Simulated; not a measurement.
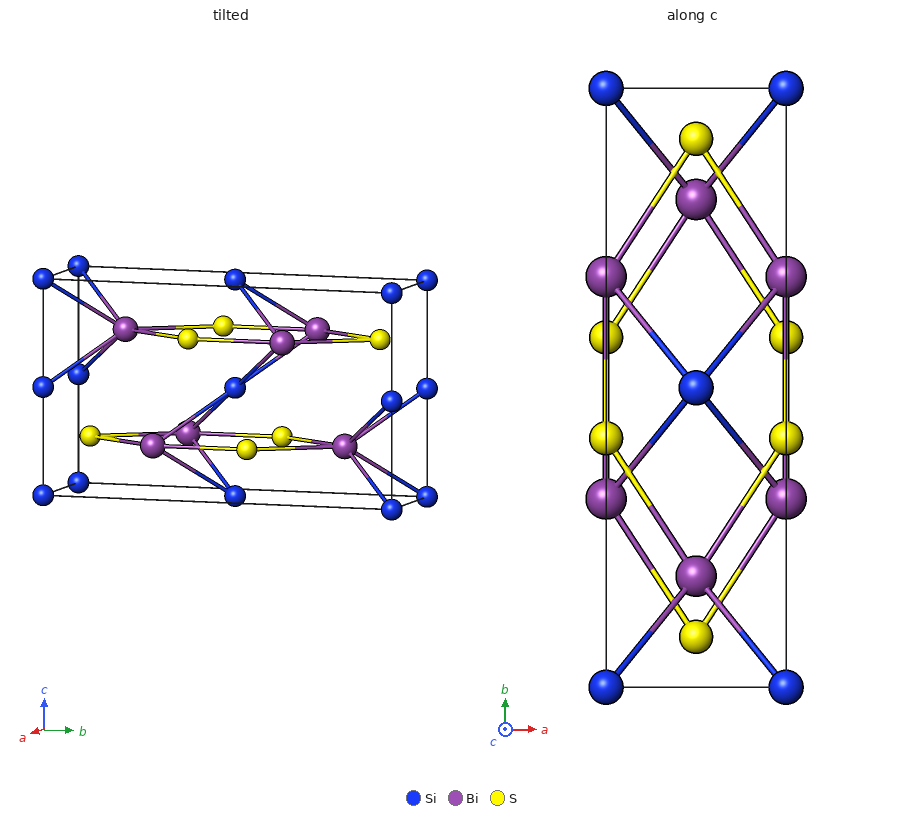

We look at a ball-and-stick model of the crystal slightly off an axis and along the c axis. Thin lines show the conventional unit cell, with boundary atoms drawn in all their periodic places. Cell: a = 3.42 Å, b = 11.39 Å, c = 6.76 Å, α = 90.00°, β = 90.00°, γ = 90.00°.

Origin of the cell: a structure type filled with these elements by a generator (whether the compound takes this form wasn't checked). Earlier steps of the study may have refined or changed the cell and positions. It was run through an electronic-structure code as a DFT input.

Q: Describe the crystal.

A: The solid is SiBiS. The structure has Cmcm (No. 63) symmetry and a base-centred orthorhombic lattice. Atoms per cell: 12 (4 Si, 4 Bi, 4 S). About every Bi there are four Si and three S (about 3.2 Å to Si, 3.1 Å to S). The bonds build a three-dimensional framework.

Setup: DFT PBE, scalar-relativistic, plane waves, PAW; a kinetic-energy cutoff of 420 eV, k-points about 0.19 Å⁻¹ apart, Gaussian smearing of 0.1 eV, no spin polarisation.

Q: What does the calculation say: metal or gapped?

A: A metal: bands cross the Fermi level.

Q: What does a Bader analysis give?

A: Si +0.51 e; Bi +0.41 e; S -0.92 e.

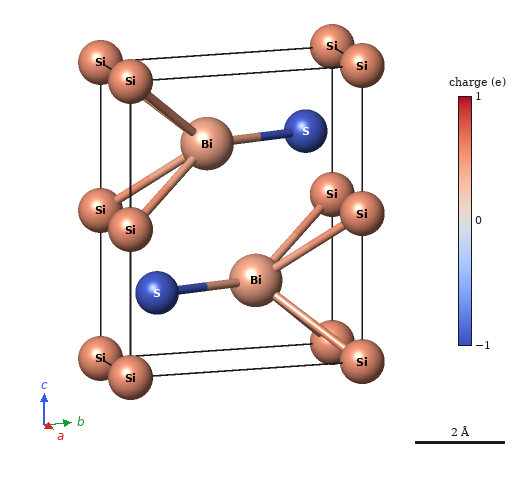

The atoms coloured by those charges. The run's cell of 6 atoms is drawn in a reduced setting, so axes and origin can differ from the first picture.

Q: Are forces and stress small enough to call this relaxed?

A: Yes. All forces vanish to within 0.01 eV/Å. The pressure is 0.0 GPa, close to zero.

The PBE single point behind this (6 atoms in its input) needed 2.4 min of wall time on one thread of Arm Neoverse V1, with a peak memory of 0.94 GiB. The command was `dft run input.yaml --threads 1 --pin off --max-ram 2560MiB --backend cpu --events-out ev --progress --plain --runs-dir out`. The host was shared, and the program was a development build.
